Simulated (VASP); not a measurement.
# Neighbours in BaS, shell by shell

BaS in the cubic space group Fm3̄m; a = 6.303 Å. The picture shows the structure after relaxing cell and atoms with LDA in VASP.

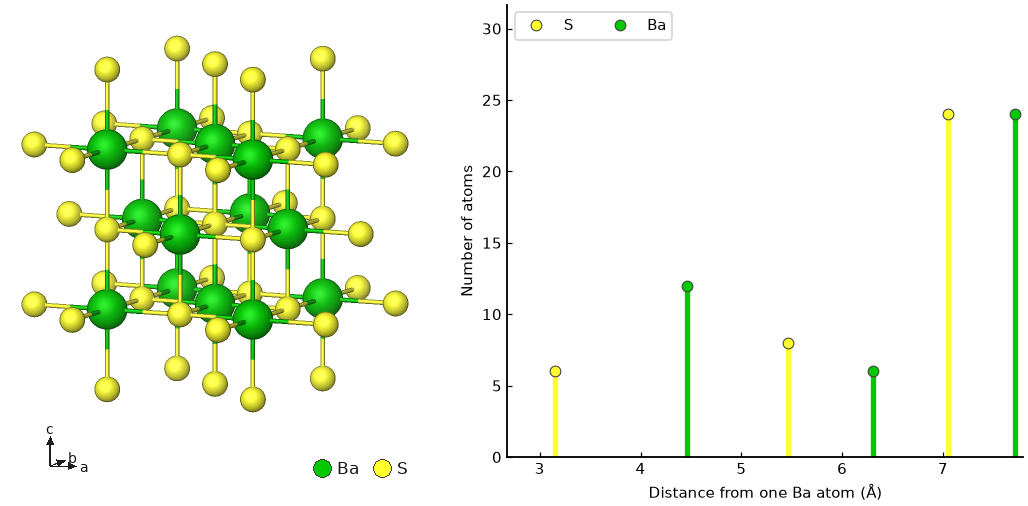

Counting outward from one Ba, the atoms come in shells: 6 S at 3.15 Å, 12 Ba at 4.46 Å, 8 S at 5.46 Å and 6 Ba at 6.30 Å. A pair distribution function has its peaks at these distances, each broadened by the atoms' motion. The nearest other Ba atoms lie 4.46 Å away, 1.41 times as far as the first shell.

| distance (Å) | element | atoms |
| --- | --- | --- |
| 3.151 | S | 6 |
| 4.457 | Ba | 12 |
| 5.458 | S | 8 |
| 6.303 | Ba | 6 |
| 7.047 | S | 24 |
| 7.719 | Ba | 24 |

Measured cost: 24 s on 4 MPI ranks of AMD EPYC 7R43 (Zen 3), shared host (VASP, cell relaxation, LDA, BaS, 2 atoms, k-mesh 6×6×6, cutoff 500 eV).
